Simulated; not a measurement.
# GaH₇SSi₂: a spread of methods and bases

Aim: run GaH₇SSi₂ under a spread of inputs, and see what each costs and gives.

Program: an electronic-structure code, Gaussian basis. Level of theory: the settings change from run to run. These are calculated values, not measurements.

## (1) The relaxed structure

The geometry comes from an earlier relaxation with PBE0-D4 in a triple-zeta def2 set; it is a stationary point, not always the lowest conformer.

11 atoms, charge 0, spin multiplicity 1.

Atoms are counted from 1 here; the program's logs count them from 0.

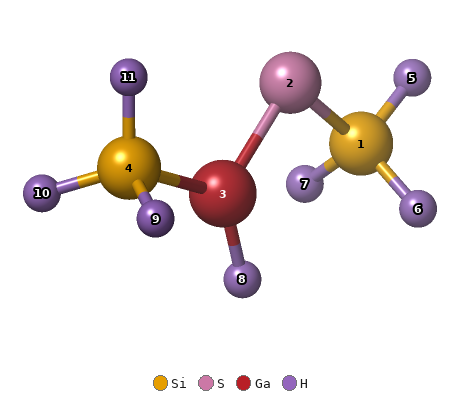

The structure; silicon amber, sulfur pink, gallium red, hydrogen purple; atoms are numbered from 1 in the order of the file.

## (2) HSE06/cc-pVTZ-DK

Input file in.yaml:

```yaml
crystal:
  periodic: [false, false, false]
  atoms:
    - {symbol: Si, position_ang: [0.274349, 2.442385, -1.242150]}
    - {symbol: S, position_ang: [-1.095362, 1.088969, -0.313400]}
    - {symbol: Ga, position_ang: [0.315442, -0.537142, 0.189913]}
    - {symbol: Si, position_ang: [-0.620176, -2.443081, 1.315701]}
    - {symbol: H, position_ang: [-0.504513, 3.635481, -1.658954]}
    - {symbol: H, position_ang: [1.340733, 2.859430, -0.296394]}
    - {symbol: H, position_ang: [0.908216, 1.828963, -2.436834]}
    - {symbol: H, position_ang: [1.806509, -0.292819, -0.236208]}
    - {symbol: H, position_ang: [0.048724, -2.631585, 2.632770]}
    - {symbol: H, position_ang: [-0.393746, -3.672603, 0.506758]}
    - {symbol: H, position_ang: [-2.080176, -2.278007, 1.538797]}
basis:
  gaussian: {orbitals: cc-pVTZ-DK}
hamiltonian: {xc: {name: HSE06}}
```

The run is started by

```bash
dft run in.yaml --threads 4 --pin off --events-out ev --progress --plain --max-ram 10444MiB
```

The program printed:

```text
Functional definition: HSE06
  name "HSE06"
  cite "Heyd, Scuseria & Ernzerhof, J. Chem. Phys. 118, 8207 (2003) doi:10.1063/1.1564060"
  cite "Krukau, Vydrov, Izmaylov & Scuseria, J. Chem. Phys. 125, 224106 (2006) doi:10.1063/1.2404663"
  cite "Heyd & Scuseria, J. Chem. Phys. 120, 7274 (2004) doi:10.1063/1.1668634"
  cite "Ernzerhof & Perdew, J. Chem. Phys. 109, 3313 (1998) doi:10.1063/1.476928"
  cite "Perdew, Burke & Ernzerhof, Phys. Rev. Lett. 77, 3865 (1996) doi:10.1103/PhysRevLett.77.3865"
  parent pbe
  parameter a = 0.25
  parameter omega = 0.11/bohr
  # The whole range is PBE's own exchange, as in plane waves. The composition of these papers is wPBEh.
  exchange = pbe_x - a*pbe_x_sr(omega) + a*exact_x_sr(omega)
  correlation = pbe_c
1690 factors; their error is unknown
136 factors; integrals over basis functions are off by at most 1.0e-6 eV
mean field evaluation 1: about -79645.4641 eV, gradient 2.7e1 eV
mean field evaluation 2: about -79644.9700 eV, gradient 3.2e1 eV
mean field evaluation 4: about -79647.1010 eV, gradient 1.9e0 eV
mean field evaluation 8: about -79647.1114 eV, gradient 1.1e-1 eV
mean field evaluation 16: about -79647.4070 eV, gradient 1.5e-4 eV
mean field -79647.40696138 eV, -2926.9882188793 hartree, gradient 3.5e-5 eV, S^2 0.000000; 0 other end points of the search recorded, 0 dependent functions left out
reference -79647.40701505 eV, -2926.9882208516 hartree; 41, 41 occupied and 202, 202 virtual orbitals, 1690 factors
Total energy: -79647.40701505 eV, -2926.9882208516 hartree
Relativity: scalar
```

Run time: 3.5 s. Hardware: 4 threads of Arm Neoverse V2, shared host; peak memory 0.71 GiB.

## (3) LC-wPBE/ANO-RCC-VTZP

Set apart from the defaults: high accuracy.

in.yaml: that of step 2 with these lines changed.

```diff
@@ -15,3 +15,5 @@
 basis:
-  gaussian: {orbitals: cc-pVTZ-DK}
-hamiltonian: {xc: {name: HSE06}}
+  gaussian: {orbitals: ANO-RCC-VTZP}
+hamiltonian: {xc: {name: LC-wPBE}}
+accuracy: high
+output: {forces: true}
```

Same command.

The program printed, cut to the lines that bear on the results:

```text
Functional definition: LC-wPBE
  name "LC-wPBE"
  cite "Vydrov & Scuseria, J. Chem. Phys. 125, 234109 (2006) doi:10.1063/1.2409292"
  cite "Heyd & Scuseria, J. Chem. Phys. 120, 7274 (2004) doi:10.1063/1.1668634"
  cite "Ernzerhof & Perdew, J. Chem. Phys. 109, 3313 (1998) doi:10.1063/1.476928"
  cite "Perdew, Burke & Ernzerhof, Phys. Rev. Lett. 77, 3865 (1996) doi:10.1103/PhysRevLett.77.3865"
  parent pbe
[...]
4543 factors; integrals over basis functions are off by at most 4.2e-9 eV
1214 factors; integrals over basis functions are off by at most 1.9e-9 eV
[...]
mean field -79652.25522116 eV, -2927.1663891398 hartree, gradient 6.9e-8 eV, S^2 0.000000; 0 other end points of the search recorded, 0 dependent functions left out
[...]
reference -79652.25522116 eV, -2927.1663891399 hartree; 41, 41 occupied and 202, 202 virtual orbitals, 4543 factors
[...]
Atom 1 at    -1.095362     1.088969    -0.313400 Å, force     0.400727    -0.189353     0.012353 eV/Å
Atom 2 at     0.315442    -0.537142     0.189913 Å, force     0.007541     0.107886    -0.053177 eV/Å
Atom 3 at    -0.620176    -2.443081     1.315701 Å, force     0.095575     0.141422    -0.088245 eV/Å
Atom 4 at    -0.504513     3.635481    -1.658954 Å, force     0.049361    -0.079154     0.027937 eV/Å
Atom 5 at     1.340733     2.859430    -0.296394 Å, force    -0.068337    -0.036586    -0.052219 eV/Å
Atom 6 at     0.908216     1.828963    -2.436834 Å, force    -0.041549     0.026024     0.078435 eV/Å
Atom 7 at     1.806509    -0.292819    -0.236208 Å, force    -0.434207    -0.070329     0.123996 eV/Å
Atom 8 at     0.048724    -2.631585     2.632770 Å, force    -0.040995     0.026753    -0.096309 eV/Å
Atom 9 at    -0.393746    -3.672603     0.506758 Å, force    -0.010693     0.096357     0.045638 eV/Å
Atom 10 at    -2.080176    -2.278007     1.538797 Å, force     0.105632     0.004969    -0.024617 eV/Å
Dipole moment:     0.217947    -0.164642     0.035596 e Å
```

Run time: 3.9 min. Hardware: 4 threads of Arm Neoverse V2, shared host; peak memory 2.6 GiB.

Largest force 0.457 eV/Å, dipole 1.32 D.

## (4) revPBE/aug-cc-pVDZ

Options: coordinates scaled by 1.25.

Input file in.yaml:

```yaml
crystal:
  periodic: [false, false, false]
  atoms:
    - {symbol: Si, position_ang: [0.342936, 3.052981, -1.552687]}
    - {symbol: S, position_ang: [-1.369202, 1.361211, -0.391750]}
    - {symbol: Ga, position_ang: [0.394303, -0.671428, 0.237392]}
    - {symbol: Si, position_ang: [-0.775220, -3.053851, 1.644626]}
    - {symbol: H, position_ang: [-0.630641, 4.544351, -2.073693]}
    - {symbol: H, position_ang: [1.675917, 3.574287, -0.370493]}
    - {symbol: H, position_ang: [1.135270, 2.286203, -3.046042]}
    - {symbol: H, position_ang: [2.258136, -0.366024, -0.295259]}
    - {symbol: H, position_ang: [0.060904, -3.289481, 3.290963]}
    - {symbol: H, position_ang: [-0.492183, -4.590754, 0.633448]}
    - {symbol: H, position_ang: [-2.600220, -2.847509, 1.923496]}
basis:
  gaussian: {orbitals: aug-cc-pVDZ}
hamiltonian: {xc: {name: revPBE}}
output: {forces: true}
```

The command is unchanged.

The program printed, cut to the lines that bear on the results:

```text
Functional definition: revPBE
  name "revPBE"
  cite "Zhang & Yang, Phys. Rev. Lett. 80, 890 (1998) doi:10.1103/PhysRevLett.80.890"
  cite "Perdew, Burke & Ernzerhof, Phys. Rev. Lett. 77, 3865 (1996) doi:10.1103/PhysRevLett.77.3865"
[...]
1892 factors; their error is unknown
[...]
mean field -79067.39639978 eV, -2905.6732238858 hartree, gradient 1.4e-5 eV, S^2 0.000000; 0 other end points of the search recorded, 0 dependent functions left out
[...]
reference -79067.39657065 eV, -2905.6732301652 hartree; 41, 41 occupied and 139, 139 virtual orbitals, 1892 factors
Total energy: -79067.39657065 eV, -2905.6732301652 hartree
Atom 0 at     0.342936     3.052981    -1.552687 Å, force     0.174336     0.252827    -0.155926 eV/Å
Atom 1 at    -1.369202     1.361211    -0.391750 Å, force     2.829241     0.135480    -0.631963 eV/Å
Atom 2 at     0.394303    -0.671428     0.237392 Å, force     0.093084     0.685296    -0.350876 eV/Å
Atom 3 at    -0.775220    -3.053851     1.644626 Å, force    -0.446146    -1.038795     0.603316 eV/Å
Atom 4 at    -0.630641     4.544351    -2.073693 Å, force     1.432560    -2.272122     0.803854 eV/Å
Atom 5 at     1.675917     3.574287    -0.370493 Å, force    -2.004948    -0.800172    -1.748285 eV/Å
Atom 6 at     1.135270     2.286203    -3.046042 Å, force    -1.198929     1.120475     2.241210 eV/Å
Atom 7 at     2.258136    -0.366024    -0.295259 Å, force    -1.927904    -0.348350     0.566808 eV/Å
Atom 8 at     0.060904    -3.289481     3.290963 Å, force    -1.230126     0.338529    -2.399997 eV/Å
Atom 9 at    -0.492183    -4.590754     0.633448 Å, force    -0.422161     2.239446     1.481183 eV/Å
Atom 10 at    -2.600220    -2.847509     1.923496 Å, force     2.700994    -0.312615    -0.409324 eV/Å
Dipole moment:     0.302119    -0.226835     0.049016 e Å
```

Wall time 2.9 s (4 threads of Arm Neoverse V2, shared host); peak memory 0.32 GiB.

Largest force 2.902 eV/Å, dipole 1.83 D.

## (5) BHLYP/STO-3G

Set apart from the defaults: multiplicity 3, D3(BJ) dispersion.

Input file in.yaml:

```yaml
crystal:
  periodic: [false, false, false]
  atoms:
    - {symbol: Si, position_ang: [0.274349, 2.442385, -1.242150]}
    - {symbol: S, position_ang: [-1.095362, 1.088969, -0.313400]}
    - {symbol: Ga, position_ang: [0.315442, -0.537142, 0.189913]}
    - {symbol: Si, position_ang: [-0.620176, -2.443081, 1.315701]}
    - {symbol: H, position_ang: [-0.504513, 3.635481, -1.658954]}
    - {symbol: H, position_ang: [1.340733, 2.859430, -0.296394]}
    - {symbol: H, position_ang: [0.908216, 1.828963, -2.436834]}
    - {symbol: H, position_ang: [1.806509, -0.292819, -0.236208]}
    - {symbol: H, position_ang: [0.048724, -2.631585, 2.632770]}
    - {symbol: H, position_ang: [-0.393746, -3.672603, 0.506758]}
    - {symbol: H, position_ang: [-2.080176, -2.278007, 1.538797]}
basis:
  gaussian: {orbitals: STO-3G}
magnetization: {spin_polarized: true, initial_magnetization: 2}
hamiltonian: {xc: {name: BHLYP}, dispersion: d3bj}
output: {forces: true}
```

The command is unchanged.

The program printed, cut to the lines that bear on the results:

```text
Functional definition: BHLYP
  name "BHLYP"
  cite "Becke, J. Chem. Phys. 98, 1372 (1993) doi:10.1063/1.464304"
  cite "Becke, Phys. Rev. A 38, 3098 (1988) doi:10.1103/PhysRevA.38.3098"
  cite "Lee, Yang & Parr, Phys. Rev. B 37, 785 (1988) doi:10.1103/PhysRevB.37.785"
[...]
563 factors; integrals over basis functions are off by at most 5.0e-5 eV
[...]
mean field -78167.65363222 eV, -2872.6082870454 hartree, gradient 6.7e-6 eV, S^2 2.005047; 6 other end points of the search recorded, 0 dependent functions left out
[...]
reference -78167.65378676 eV, -2872.6082927247 hartree; 42, 40 occupied and 10, 12 virtual orbitals, 563 factors
Total energy: -78168.11993518 eV, -2872.6254233630 hartree
Atom 0 at     0.274349     2.442385    -1.242150 Å, force     0.642274     0.734856    -0.475509 eV/Å
Atom 1 at    -1.095362     1.088969    -0.313400 Å, force     0.132998     0.270820    -0.166480 eV/Å
Atom 2 at     0.315442    -0.537142     0.189913 Å, force     0.935635    -0.225868    -0.062422 eV/Å
Atom 3 at    -0.620176    -2.443081     1.315701 Å, force    -0.000097    -0.876174     0.430230 eV/Å
Atom 4 at    -0.504513     3.635481    -1.658954 Å, force     0.691532    -1.058822     0.368709 eV/Å
Atom 5 at     1.340733     2.859430    -0.296394 Å, force    -0.944347    -0.352083    -0.836042 eV/Å
Atom 6 at     0.908216     1.828963    -2.436834 Å, force    -0.564766     0.549743     1.042898 eV/Å
Atom 7 at     1.806509    -0.292819    -0.236208 Å, force    -1.347948    -0.337610     0.432357 eV/Å
Atom 8 at     0.048724    -2.631585     2.632770 Å, force    -0.661229     0.169026    -1.228883 eV/Å
Atom 9 at    -0.393746    -3.672603     0.506758 Å, force    -0.243694     1.144518     0.768728 eV/Å
Atom 10 at    -2.080176    -2.278007     1.538797 Å, force     1.359643    -0.018406    -0.273586 eV/Å
Dipole moment:     0.014285     0.077455    -0.040975 e Å
```

It took 14 s on 4 threads of Arm Neoverse V2, shared host.

Largest force 1.455 eV/Å, dipole 0.43 D, ⟨S²⟩ 2.005.

## (6) PBE0/6-31G

Set apart from the defaults: multiplicity 3, a point charge of 1.00 e beside it, D3(BJ) with three-body dispersion.

in.yaml: that of step 5 with these lines changed.

```diff
@@ -15,5 +15,4 @@
 basis:
-  gaussian: {orbitals: STO-3G}
+  gaussian: {orbitals: 6-31G, point_charges: [{charge: 1.00, position_ang: [4.610, -0.982, 0.014]}]}
 magnetization: {spin_polarized: true, initial_magnetization: 2}
-hamiltonian: {xc: {name: BHLYP}, dispersion: d3bj}
-output: {forces: true}
+hamiltonian: {xc: {name: PBE0}, dispersion: d3bjatm}
```

Same command.

The program printed, cut to the lines that bear on the results:

```text
Functional definition: PBE0
  name "PBE0"
  cite "Adamo & Barone, J. Chem. Phys. 110, 6158 (1999) doi:10.1063/1.478522"
  cite "Perdew, Burke & Ernzerhof, Phys. Rev. Lett. 77, 3865 (1996) doi:10.1103/PhysRevLett.77.3865"
  parent pbe
[...]
897 factors; integrals over basis functions are off by at most 5.6e-4 eV
[...]
mean field -79049.37191352 eV, -2905.0108362333 hartree, gradient 1.8e-5 eV, S^2 2.004495; 5 other end points of the search recorded, 0 dependent functions left out
reference -79049.37195678 eV, -2905.0108378229 hartree; 42, 40 occupied and 40, 42 virtual orbitals, 897 factors
Total energy: -79049.62793393 eV, -2905.0202448096 hartree
```

Wall time 4.9 s (4 threads of Arm Neoverse V2, shared host); peak memory 0.32 GiB.

⟨S²⟩ 2.004.

[end of part 1 of 2]
